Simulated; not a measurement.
# Atomic motion in the optical modes of HfB₂

HfB₂ in the hexagonal space group P6/mmm, with a = 3.103 Å and c = 3.422 Å. The arrows show how the atoms move in two of the vibrations at the zone centre; half a period later all arrows turn round. Modes computed with LDA by linear response (a plane-wave cutoff of 420 eV and 15 × 15 × 12 k-points), at the computed lattice constants.

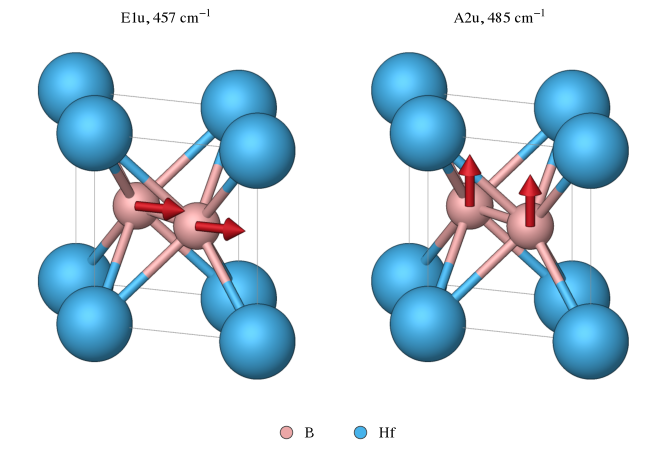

The E1u mode at 457 cm⁻¹ is twofold, so the motion can also point elsewhere; in it B has 89 % of the kinetic energy. The A2u mode at 485 cm⁻¹: B has 89 % of the kinetic energy.

The run (DFPT phonons, LDA, HfB2, 3 atoms, k-mesh 15×15×12, cutoff 420 eV) took 17 s on 4 threads of Intel Xeon Platinum 8581C at 2.10GHz (Emerald Rapids), shared host.
